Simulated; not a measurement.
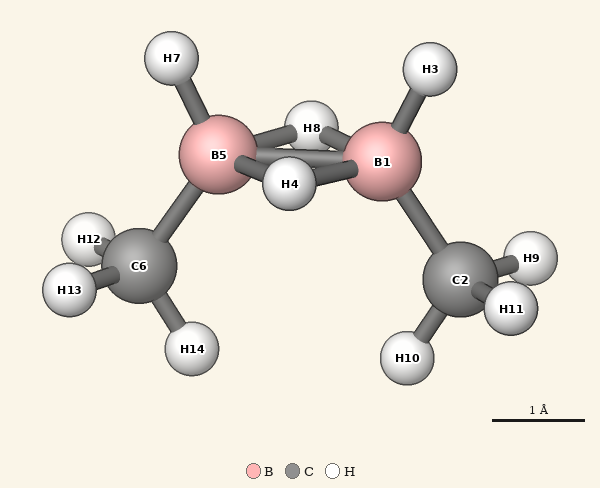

*The structure (ball-and-stick view, seen at a tilt; atoms are numbered from 1 in the order of the input).*

# Run report: C₂H₁₀B₂, single-point calculation

C₂H₁₀B₂ (diborane 1,2-di Me), computed with RKS PBE-QIDH (frozen core)/def2-TZVP.

The geometry comes from this level: B3LYP-D4/def2-SVP.

### The program's output
```
Functional definition: PBE-QIDH
  name "PBE-QIDH"
  cite "Brémond, Sancho-García, Pérez-Jiménez & Adamo, J. Chem. Phys. 141, 031101 (2014) doi:10.1063/1.4890314"
  cite "Perdew, Burke & Ernzerhof, Phys. Rev. Lett. 77, 3865 (1996) doi:10.1103/PhysRevLett.77.3865"
  parameter a = 3^(-1/3)
  parameter c = 1/3
  exchange = (1 - a)*pbe_x + a*exact_x
  correlation = (1 - c)*pbe_c + c*(mp2_os + mp2_ss)
these checks for a lower state are left out or cut short: starts
1272 factors; integrals over basis functions are off by at most 1.2e-3 eV
mean field evaluation 1: about -3579.3882 eV, gradient 1.2e1 eV
mean field evaluation 2: about -3579.5834 eV, gradient 2.1e-1 eV
mean field evaluation 4: about -3579.5775 eV, gradient 3.1e-4 eV
mean field -3579.57751297 eV, -131.5470472770 hartree, gradient 1.5e-6 eV, S^2 0.000000; 0 other end points of the search recorded, 0 dependent functions left out
4 core orbitals not correlated: weight in the atoms' cores, before any rotation towards them, 1.000 or more for the frozen orbitals, at most 0.000 for the correlated occupied ones
reference -3579.57752719 eV, -131.5470477996 hartree; 12, 12 occupied and 168, 168 virtual orbitals, 1272 factors
second order -18.05467656 eV of doubles, -0.00000000 eV of singles
Total energy: -3585.59575271 eV, -131.7682135082 hartree
Checks for a lower state left out: starts
```

This output came from the following input.

### The input
```yaml
crystal:
  periodic: [false, false, false]
  atoms:
    - {symbol: B, position_ang: [0.537318, 1.000133, -0.253310]}
    - {symbol: C, position_ang: [-0.767614, 1.302723, -1.094588]}
    - {symbol: H, position_ang: [1.443568, 1.795496, -0.205365]}
    - {symbol: H, position_ang: [1.094466, -0.171992, -0.562907]}
    - {symbol: B, position_ang: [0.780996, -0.522472, 0.685725]}
    - {symbol: C, position_ang: [-0.289315, -1.685529, 0.748165]}
    - {symbol: H, position_ang: [1.828634, -0.610198, 1.278132]}
    - {symbol: H, position_ang: [0.274064, 0.667859, 1.011793]}
    - {symbol: H, position_ang: [-1.239470, 2.234754, -0.737972]}
    - {symbol: H, position_ang: [-1.526869, 0.506470, -1.066120]}
    - {symbol: H, position_ang: [-0.502962, 1.481935, -2.151162]}
    - {symbol: H, position_ang: [-0.578650, -1.877147, 1.796038]}
    - {symbol: H, position_ang: [0.153702, -2.626808, 0.379005]}
    - {symbol: H, position_ang: [-1.207879, -1.495226, 0.172555]}
basis:
  gaussian: {orbitals: def2-TZVP, initial_orbitals: start.molden}
hamiltonian: {xc: {name: PBE-QIDH}}
scf: {omitted_lower_state_checks: [starts]}
```

Command:
```bash
dft run in.yaml --threads 4 --pin off --events-out ev --progress --plain --max-ram 3916MiB
```

### Key numbers

| quantity | value |
| --- | --- |
| outcome | converged |
| total energy | −3585.5958 eV |
| mean-field energy | −3579.5775 eV |
| SCF solution under orbital rotations | stable |
| hardware | 4 threads of Arm Neoverse V2, 23 GiB of memory available, shared host |
| wall time | 2.2 s (CPU time 8.2 s) |
| peak memory | 0.38 GiB |
